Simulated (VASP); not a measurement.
# VSe2 with PBEsol + U: from relaxation to properties, part 10 of 15

What structure does VSe2 take at this level, and what are its properties? The start is a computed cell from the Materials Project.

VASP 6.6.1, plane waves and PAW; the level of theory is named at each step.

Still holding for the runs below: The magnetic order comes from the search above, where another run lay slightly lower; longer or canted patterns were not tried. The cell is doubled for it, so bands and modes from the zone boundary of the chemical cell fold onto Γ and the labels are those of the larger cell.

So far. Step 10 (Bands along the symmetry lines (PBEsol + U)): There is no gap at this level. Step 11 (Total and projected DOS (PBEsol + U)): The finer mesh and the other smearing move the Fermi level by +0.04 eV from the 9×9×9 run, a small shift, which tests the Fermi level alone. Of the states within 0.3 eV of the Fermi level, the largest shares in the PAW spheres are Se p 37 % and V d 34 %. The rest lies in smaller channels or between the spheres.

## 12. Zone-centre phonons (PBEsol + U)

Level of this step: PBEsol, DFT+U (V d 5 eV), spin-polarised from an antiferromagnetic start; plane waves and PAW (V_sv, Se) (VASP).

Zone-centre modes test whether the atoms sit at a minimum within this cell. IBRION = 6 takes the force constants from differences of forces between displaced cells, so the forces must be tight.

Input file INCAR:

```
SYSTEM = VSe2
PREC = Accurate
ENCUT = 400
EDIFF = 1E-08
NELM = 100
ISMEAR = 1
SIGMA = 0.2
LREAL = .FALSE.
ALGO = Normal
GGA = PS
NBANDS = 34
ISPIN = 2
MAGMOM = 1.456 -1.456 0.068 -0.068 -0.068 0.068
LDAU = .TRUE.
LDAUTYPE = 2
LDAUL = 2 -1
LDAUU = 5 0
LDAUJ = 0 0
LDAUPRINT = 1
LASPH = .TRUE.
LMAXMIX = 4
LORBIT = 11
LWAVE = .FALSE.
LCHARG = .FALSE.
KPAR = 8
IBRION = 6
NFREE = 2
POTIM = 0.015
ISIF = 2
NSW = 1
```

Input file POSCAR:

```
VSe2
1.0
    6.9527219935     -0.0716169525      0.0353403117
    1.7071694482      2.9569042215      0.0000000000
    3.5080823158     -0.0541227883      6.1908409255
V Se
2 4
Direct
    0.0000000000      0.0000000000      0.0000000000
    0.5000000000      0.0000000000      0.0000000000
    0.7951114579      0.3302464100      0.7492842642
    0.2951114579      0.3302464100      0.7492842642
    0.7048885421      0.6697535900      0.2507157358
    0.2048885421      0.6697535900      0.2507157358
```

Input file KPOINTS:

```
Automatic mesh
0
Gamma
10 10 10
0 0 0
```

The projector-augmented-wave data sets are V_sv and Se (PBE family, release 64).

Run with:

```console
> mpirun -np 8 vasp_std
```

The program printed:

```text
[... set-up lines as in an earlier step ...]
 entering main loop
       N       E                     dE             d eps       ncg     rms          rms(c)
DAV:   1     0.428091668462E+03    0.42809E+03   -0.21952E+04 44352   0.115E+03
DAV:   2    -0.523316529952E+00   -0.42861E+03   -0.41023E+03 43634   0.348E+02
DAV:   3    -0.360241084943E+02   -0.35501E+02   -0.34345E+02 48902   0.899E+01
DAV:   4    -0.369661060513E+02   -0.94200E+00   -0.93765E+00 46358   0.135E+01
DAV:   5    -0.369767652739E+02   -0.10659E-01   -0.10651E-01 45592   0.165E+00    0.282E+01
DAV:   6    -0.408198538301E+02   -0.38431E+01   -0.66874E+01 46072   0.641E+01    0.391E+01
DAV:   7    -0.301503061393E+02    0.10670E+02   -0.77443E+01 45080   0.695E+01    0.121E+01
DAV:   8    -0.293966167663E+02    0.75369E+00   -0.80217E+00 40642   0.137E+01    0.571E+00
DAV:   9    -0.296504890970E+02   -0.25387E+00   -0.25666E+00 41368   0.635E+00    0.338E+00
DAV:  10    -0.298947913195E+02   -0.24430E+00   -0.47842E-01 42768   0.395E+00    0.226E+00
DAV:  11    -0.300205228098E+02   -0.12573E+00   -0.11191E-01 41484   0.269E+00    0.959E-01
DAV:  12    -0.300586569047E+02   -0.38134E-01   -0.30348E-02 43614   0.117E+00    0.598E-01
DAV:  13    -0.300736522046E+02   -0.14995E-01   -0.14538E-02 40210   0.869E-01    0.383E-01
DAV:  14    -0.300792001611E+02   -0.55480E-02   -0.86335E-03 41288   0.533E-01    0.263E-01
DAV:  15    -0.300803888693E+02   -0.11887E-02   -0.14484E-03 43794   0.309E-01    0.103E-01
DAV:  16    -0.300811526467E+02   -0.76378E-03   -0.15024E-03 43664   0.272E-01    0.929E-02
DAV:  17    -0.300813965000E+02   -0.24385E-03   -0.29961E-04 39332   0.137E-01    0.710E-02
DAV:  18    -0.300815216971E+02   -0.12520E-03   -0.14093E-04 42012   0.680E-02    0.618E-02
DAV:  19    -0.300817796312E+02   -0.25793E-03   -0.82588E-04 42184   0.195E-01    0.447E-02
DAV:  20    -0.300820282979E+02   -0.24867E-03   -0.10843E-03 40040   0.194E-01    0.368E-02
DAV:  21    -0.300821744058E+02   -0.14611E-03   -0.57612E-04 39964   0.141E-01    0.318E-02
DAV:  22    -0.300822819041E+02   -0.10750E-03   -0.51633E-04 40336   0.140E-01    0.247E-02
DAV:  23    -0.300823454265E+02   -0.63522E-04   -0.40461E-04 40156   0.125E-01    0.208E-02
DAV:  24    -0.300823728331E+02   -0.27407E-04   -0.11174E-04 44592   0.654E-02    0.108E-02
DAV:  25    -0.300823830125E+02   -0.10179E-04   -0.67701E-05 41370   0.529E-02    0.608E-03
DAV:  26    -0.300823862024E+02   -0.31899E-05   -0.27266E-05 44590   0.314E-02    0.331E-03
DAV:  27    -0.300823871190E+02   -0.91661E-06   -0.40629E-06 44710   0.136E-02    0.170E-03
DAV:  28    -0.300823872348E+02   -0.11584E-06   -0.37821E-07 39922   0.398E-03    0.729E-04
DAV:  29    -0.300823872181E+02    0.16691E-07   -0.12609E-08 26606   0.788E-04    0.390E-04
DAV:  30    -0.300823872243E+02   -0.61400E-08   -0.61675E-09 19272   0.640E-04
   1 F= -.30082387E+02 E0= -.30084280E+02  d E =0.567966E-02  mag=    -0.0000
 Found     4 degrees of freedom:
 Finite differences POTIM= 0.01500 DOF=   4
 bond charge predicted
       N       E                     dE             d eps       ncg     rms          rms(c)
DAV:   1    -0.300686741131E+02    0.13713E-01   -0.11179E+00 87002   0.137E+01    0.404E-01
DAV:   2    -0.300808881627E+02   -0.12214E-01   -0.12188E-01 68552   0.186E+00    0.188E-01
DAV:   3    -0.300813159894E+02   -0.42783E-03   -0.11059E-03 78846   0.252E-01    0.919E-02
DAV:   4    -0.300813036062E+02    0.12383E-04   -0.13410E-04 79386   0.112E-01    0.594E-02
DAV:   5    -0.300813062927E+02   -0.26865E-05   -0.91697E-05 79580   0.101E-01    0.309E-02
DAV:   6    -0.300813069901E+02   -0.69742E-06   -0.23893E-05 78442   0.488E-02    0.109E-02
DAV:   7    -0.300813071927E+02   -0.20255E-06   -0.27160E-06 74956   0.163E-02    0.654E-03
DAV:   8    -0.300813071686E+02    0.24099E-07   -0.12151E-06 77910   0.102E-02    0.343E-03
DAV:   9    -0.300813071884E+02   -0.19828E-07   -0.29654E-07 76654   0.553E-03    0.120E-03
DAV:  10    -0.300813072029E+02   -0.14482E-07   -0.48695E-08 65464   0.175E-03    0.632E-04
DAV:  11    -0.300813072219E+02   -0.19019E-07   -0.24886E-08 46836   0.913E-04    0.564E-04
DAV:  12    -0.300813072368E+02   -0.14879E-07   -0.12936E-08 43970   0.600E-04    0.559E-04
DAV:  13    -0.300813072448E+02   -0.79490E-08   -0.42222E-09 34910   0.341E-04
   2 F= -.30081307E+02 E0= -.30083207E+02  d E =0.569827E-02  mag=    -0.0002
[...]
3 F= -.30081307E+02 E0= -.30083207E+02  d E =0.569876E-02  mag=    -0.0002
[...]
4 F= -.30080915E+02 E0= -.30082812E+02  d E =0.568925E-02  mag=    -0.0002
[...]
5 F= -.30080915E+02 E0= -.30082811E+02  d E =0.568705E-02  mag=    -0.0002
[...]
6 F= -.30081771E+02 E0= -.30083679E+02  d E =0.572421E-02  mag=    -0.0012
[...]
7 F= -.30081596E+02 E0= -.30083478E+02  d E =0.564725E-02  mag=     0.0012
[...]
8 F= -.30081432E+02 E0= -.30083277E+02  d E =0.553520E-02  mag=     0.0001
 Finite differences progress:
  Degree of freedom:   4/  4
  Displacement:        1/  2
  Total:               7/  8
 bond charge predicted
       N       E                     dE             d eps       ncg     rms          rms(c)
DAV:   1    -0.300792658945E+02    0.21657E-02   -0.79953E-01 38370   0.295E+00    0.303E-01
DAV:   2    -0.300814809819E+02   -0.22151E-02   -0.24051E-02 43380   0.691E-01    0.220E-01
DAV:   3    -0.300813745272E+02    0.10645E-03   -0.97252E-04 43868   0.282E-01    0.102E-01
DAV:   4    -0.300813490522E+02    0.25475E-04   -0.23253E-04 43092   0.125E-01    0.851E-02
DAV:   5    -0.300813590150E+02   -0.99628E-05   -0.13284E-04 44348   0.940E-02    0.361E-02
DAV:   6    -0.300813544031E+02    0.46119E-05   -0.35435E-05 43264   0.523E-02    0.121E-02
DAV:   7    -0.300813575149E+02   -0.31117E-05   -0.59334E-06 43012   0.172E-02    0.843E-03
DAV:   8    -0.300813609658E+02   -0.34509E-05   -0.44348E-06 44614   0.139E-02    0.594E-03
DAV:   9    -0.300813625466E+02   -0.15808E-05   -0.13862E-06 44604   0.760E-03    0.486E-03
DAV:  10    -0.300813649209E+02   -0.23743E-05   -0.33587E-06 43832   0.134E-02    0.396E-03
DAV:  11    -0.300813665735E+02   -0.16526E-05   -0.34779E-06 44528   0.122E-02    0.328E-03
DAV:  12    -0.300813681783E+02   -0.16048E-05   -0.57454E-06 41352   0.163E-02    0.267E-03
DAV:  13    -0.300813690917E+02   -0.91345E-06   -0.40460E-06 44566   0.120E-02    0.208E-03
DAV:  14    -0.300813697438E+02   -0.65203E-06   -0.35885E-06 42234   0.117E-02    0.154E-03
DAV:  15    -0.300813700887E+02   -0.34488E-06   -0.33382E-06 41108   0.104E-02    0.994E-04
DAV:  16    -0.300813701761E+02   -0.87481E-07   -0.95343E-07 44878   0.544E-03    0.549E-04
DAV:  17    -0.300813701762E+02   -0.11460E-09   -0.87060E-08 35482   0.149E-03
   9 F= -.30081370E+02 E0= -.30083316E+02  d E =0.583603E-02  mag=    -0.0001
 Finite differences progress:
  Degree of freedom:   4/  4
  Displacement:        2/  2
  Total:               8/  8
```

Wall time 47 min (8 MPI ranks of Intel Xeon 6975P-C (Granite Rapids), shared host); peak memory 25 GiB.

Parts of OUTCAR (step 12):

```text
   k-points           NKPTS =    282   k-points in BZ     NKDIM =    282   number of bands    NBANDS=     34

   NELECT =      50.0000    total number of electrons

atom =   1  type =  1  l = 2

 onsite density matrix

spin component  1

  0.3605 -0.0703  0.1969 -0.0051 -0.0767
 -0.0703  0.3705 -0.0651 -0.0343 -0.0863
  0.1969 -0.0651  0.7404  0.1128 -0.1137
 -0.0051 -0.0343  0.1128  0.4100 -0.0703
 -0.0767 -0.0863 -0.1137 -0.0703  0.2719

spin component  2

  0.1282 -0.0007 -0.0125 -0.0954 -0.0010
 -0.0007  0.2191 -0.0021  0.0178 -0.0962
 -0.0125 -0.0021  0.0455  0.0036  0.0072
 -0.0954  0.0178  0.0036  0.1985 -0.0007
 -0.0010 -0.0962  0.0072 -0.0007  0.1271

 occupancies and eigenvectors

  o =  0.0404  v =  0.0000  0.0000  0.0000  0.0000  0.0000 -0.3324  0.1105 -0.8966 -0.1914  0.1919      0.0000  0.0000  0.0000  0.0000  0.0000  0.0000  0.0000  0.0000  0.0000  0.0000
  o =  0.0635  v =  0.0000  0.0000  0.0000  0.0000  0.0000  0.6129 -0.2767 -0.4393  0.4792 -0.3538      0.0000  0.0000  0.0000  0.0000  0.0000  0.0000  0.0000  0.0000  0.0000  0.0000
  o =  0.0685  v =  0.0000  0.0000  0.0000  0.0000  0.0000  0.4286  0.4459  0.0000  0.2574  0.7424      0.0000  0.0000  0.0000  0.0000  0.0000  0.0000  0.0000  0.0000  0.0000  0.0000
  o =  0.1482  v = -0.4237 -0.4598  0.0000 -0.2655 -0.7339  0.0000  0.0000  0.0000  0.0000  0.0000      0.0000  0.0000  0.0000  0.0000  0.0000  0.0000  0.0000  0.0000  0.0000  0.0000
  o =  0.2587  v =  0.0000  0.0000  0.0000  0.0000  0.0000  0.5137  0.4015 -0.0560 -0.6955 -0.2966      0.0000  0.0000  0.0000  0.0000  0.0000  0.0000  0.0000  0.0000  0.0000  0.0000
  o =  0.2837  v =  0.7311 -0.1139 -0.4852  0.1973 -0.4221  0.0000  0.0000  0.0000  0.0000  0.0000      0.0000  0.0000  0.0000  0.0000  0.0000  0.0000  0.0000  0.0000  0.0000  0.0000
  o =  0.2874  v =  0.0000  0.0000  0.0000  0.0000  0.0000 -0.2574  0.7424 -0.0000  0.4286 -0.4459      0.0000  0.0000  0.0000  0.0000  0.0000  0.0000  0.0000  0.0000  0.0000  0.0000
  o =  0.3983  v = -0.2861 -0.4670 -0.1362  0.8088  0.1652  0.0000  0.0000  0.0000  0.0000  0.0000      0.0000  0.0000  0.0000  0.0000  0.0000  0.0000  0.0000  0.0000  0.0000  0.0000
  o =  0.4302  v =  0.2655 -0.7339 -0.0000 -0.4237  0.4598  0.0000  0.0000  0.0000  0.0000  0.0000      0.0000  0.0000  0.0000  0.0000  0.0000  0.0000  0.0000  0.0000  0.0000  0.0000
  o =  0.8930  v = -0.3656  0.1376 -0.8637 -0.2384  0.2111  0.0000  0.0000  0.0000  0.0000  0.0000      0.0000  0.0000  0.0000  0.0000  0.0000  0.0000  0.0000  0.0000  0.0000  0.0000

atom =   2  type =  1  l = 2

 onsite density matrix

spin component  1

  0.1281  0.0001 -0.0120 -0.0956 -0.0016
  0.0001  0.2181 -0.0018  0.0172 -0.0954
 -0.0120 -0.0018  0.0453  0.0031  0.0069
 -0.0956  0.0172  0.0031  0.1983  0.0001
 -0.0016 -0.0954  0.0069  0.0001  0.1262

spin component  2

  0.3610 -0.0707  0.1956 -0.0042 -0.0778
 -0.0707  0.3710 -0.0661 -0.0351 -0.0858
  0.1956 -0.0661  0.7399  0.1145 -0.1129
 -0.0042 -0.0351  0.1145  0.4115 -0.0707
 -0.0778 -0.0858 -0.1129 -0.0707  0.2712

 occupancies and eigenvectors

  o =  0.0403  v = -0.3308  0.1124 -0.8964 -0.1947  0.1910  0.0000  0.0000  0.0000  0.0000  0.0000      0.0000  0.0000  0.0000  0.0000  0.0000  0.0000  0.0000  0.0000  0.0000  0.0000
  o =  0.0630  v =  0.6129 -0.2763 -0.4402  0.4786 -0.3539  0.0000  0.0000  0.0000  0.0000  0.0000      0.0000  0.0000  0.0000  0.0000  0.0000  0.0000  0.0000  0.0000  0.0000  0.0000
  o =  0.0684  v =  0.4293  0.4439  0.0000  0.2563  0.7436  0.0000  0.0000  0.0000  0.0000  0.0000      0.0000  0.0000  0.0000  0.0000  0.0000  0.0000  0.0000  0.0000  0.0000  0.0000
  o =  0.1474  v =  0.0000  0.0000  0.0000  0.0000  0.0000 -0.4244 -0.4578 -0.0000 -0.2643 -0.7351      0.0000  0.0000  0.0000  0.0000  0.0000  0.0000  0.0000  0.0000  0.0000  0.0000
  o =  0.2594  v =  0.5147  0.4013 -0.0519 -0.6950 -0.2972  0.0000  0.0000  0.0000  0.0000  0.0000      0.0000  0.0000  0.0000  0.0000  0.0000  0.0000  0.0000  0.0000  0.0000  0.0000
[...]
3.476361 -0.035808  0.017670    -0.000000   -0.000000    0.000000
      8.720526  0.879010  4.666799     0.313504   -0.181001   -0.344897
      5.244165  0.914819  4.649129    -0.313504    0.181001    0.344897
      6.923808  1.916346  1.577052     0.313504   -0.181001   -0.344897
      3.447447  1.952154  1.559382    -0.313504    0.181001    0.344897

   9 f  =    4.824807 THz    30.315156 2PiTHz  160.938237 cm-1    19.953789 meV
             X         Y         Z           dx          dy          dz
      0.000000  0.000000  0.000000     0.000000   -0.000000    0.000000
      3.476361 -0.035808  0.017670    -0.000000   -0.000000    0.000000
      8.720526  0.879010  4.666799    -0.298690    0.172449   -0.362003
      5.244165  0.914819  4.649129     0.298690   -0.172449    0.362003
      6.923808  1.916346  1.577052    -0.298690    0.172449   -0.362003
      3.447447  1.952154  1.559382     0.298690   -0.172449    0.362003

  10 f  =    4.821823 THz    30.296409 2PiTHz  160.838709 cm-1    19.941449 meV
             X         Y         Z           dx          dy          dz
      0.000000  0.000000  0.000000    -0.000000   -0.000000    0.000000
      3.476361 -0.035808  0.017670     0.000000   -0.000000   -0.000000
      8.720526  0.879010  4.666799    -0.250000   -0.433013    0.000000
      5.244165  0.914819  4.649129    -0.250000   -0.433013    0.000000
      6.923808  1.916346  1.577052     0.250000    0.433013   -0.000000
      3.447447  1.952154  1.559382     0.250000    0.433013   -0.000000

  11 f  =    4.532556 THz    28.478891 2PiTHz  151.189801 cm-1    18.745138 meV
             X         Y         Z           dx          dy          dz
      0.000000  0.000000  0.000000    -0.000000   -0.000000   -0.000000
      3.476361 -0.035808  0.017670     0.000000    0.000000    0.000000
      8.720526  0.879010  4.666799    -0.250000   -0.433013    0.000000
      5.244165  0.914819  4.649129     0.250000    0.433013   -0.000000
      6.923808  1.916346  1.577052    -0.250000   -0.433013    0.000000
      3.447447  1.952154  1.559382     0.250000    0.433013   -0.000000

  12 f  =    4.210059 THz    26.452583 2PiTHz  140.432463 cm-1    17.411398 meV
             X         Y         Z           dx          dy          dz
      0.000000  0.000000  0.000000    -0.000000    0.000000   -0.000000
      3.476361 -0.035808  0.017670     0.000000   -0.000000    0.000000
      8.720526  0.879010  4.666799     0.432221   -0.249543    0.030225
      5.244165  0.914819  4.649129     0.432221   -0.249543    0.030225
      6.923808  1.916346  1.577052    -0.432221    0.249543   -0.030225
      3.447447  1.952154  1.559382    -0.432221    0.249543   -0.030225

  13 f  =    4.004543 THz    25.161284 2PiTHz  133.577167 cm-1    16.561451 meV
             X         Y         Z           dx          dy          dz
      0.000000  0.000000  0.000000     0.243108   -0.140358    0.140103
      3.476361 -0.035808  0.017670    -0.243108    0.140358   -0.140103
      8.720526  0.879010  4.666799     0.289872   -0.167358    0.297910
      5.244165  0.914819  4.649129    -0.289872    0.167358   -0.297910
      6.923808  1.916346  1.577052    -0.289872    0.167358   -0.297910
      3.447447  1.952154  1.559382     0.289872   -0.167358    0.297910
    [... 42 further lines ...]
      5.244165  0.914819  4.649129     0.217255    0.376297   -0.000000
      6.923808  1.916346  1.577052     0.217255    0.376297   -0.000000
      3.447447  1.952154  1.559382     0.217255    0.376297   -0.000000

 ELASTIC MODULI CONTR FROM IONIC RELAXATION (kBar)
 Direction    XX          YY          ZZ          XY          YZ          ZX
 --------------------------------------------------------------------------------
 XX        -511.9727    -33.9378   -526.9514    -96.3693    428.8730    152.4548
 YY         -33.9378   -518.0057   -527.8724     91.1447   -455.4640   -106.4389
 ZZ        -526.9514   -527.8724  -1013.7844     -0.7976    -18.7577     32.4481
 XY         -96.3693     91.1447     -0.7976   -132.2641    129.5008    292.6341
 YZ         428.8730   -455.4640    -18.7577    129.5008   -832.3468   -129.0148
 ZX         152.4548   -106.4389     32.4481    292.6341   -129.0148   -683.2973
 --------------------------------------------------------------------------------

 magnetization (x)
# of ion       s       p       d       tot
------------------------------------------
    1        0.014   0.012   1.431   1.457
    2       -0.014  -0.012  -1.431  -1.457
    3        0.002   0.069  -0.002   0.068
    4       -0.002  -0.069   0.002  -0.068
    5       -0.002  -0.069   0.002  -0.068
    6        0.002   0.069  -0.002   0.068
--------------------------------------------------
tot          0.000   0.000   0.000   0.000

[... 6 parts as in an earlier step ...]

[... 15 further parts left out ...]
[key lines of the parts left out:]
E-fermi :   4.6560
```

The last energy, forces, stress and levels in OUTCAR belong to the last displaced cell, not to the cell of POSCAR.

Numbers from this step:

```
bands                     : 34
irreducible k-points      : 282
pressure of the cell      : 0.03608 GPa
largest force of the cell : 0.006803 eV/Å
```

Modes at Γ, with each element's share of the kinetic energy:

```csv
mode,frequency (cm⁻¹),V %,Se %
1,-0.2,24,76
2,-0.2,24,76
3,-0.1,24,76
4,96.7,21,79
5,101.9,20,80
6,133.6,20,80
7,140.4,0,100
8,151.2,0,100
9,160.8,0,100
10,160.9,0,100
11,185.2,0,100
12,190.6,0,100
13,206.2,80,20
14,216.8,76,24
15,242.7,76,24
16,251.7,79,21
17,297.1,80,20
18,329.7,76,24
```

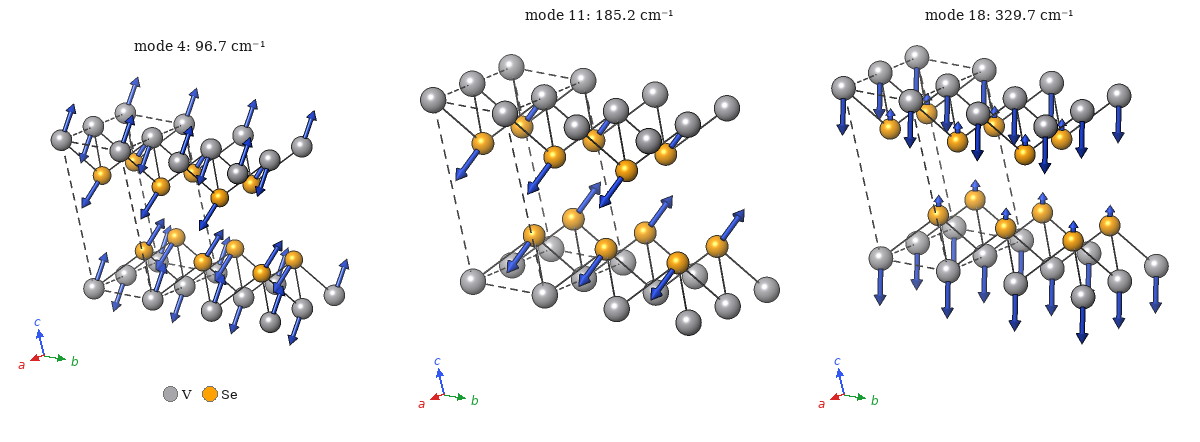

Displacement patterns of modes 4, 11 and 18 at Γ; arrows are exaggerated. Bonds to atoms that aren't drawn are left out. 1×3×1 cells are drawn. Some periodic images of atoms are drawn too.

The three acoustic modes lie within 0.2 cm⁻¹ of zero, and all others are real.

(Part 10 of 15 ends here.)

[Lines on the potential files, build, host, timing and source positions are cut from VASP's logs without a mark.]

[Logs are printed without paths, hosts, clocks, repeated set-up lines and the standing remarks that a program may print on its own settings, such as how far it seeks lower states.]

[Hosts, paths, dates, database ids (printed as entryN), source tags and the programs' standing remarks are cut or masked in the printed files.]

[A measured line is paired with the nearest computed mode of its activity, which favours agreement.]

[In band tables of VASP the shares of atoms and orbitals are scaled to a sum of 1 inside the atoms' spheres.]
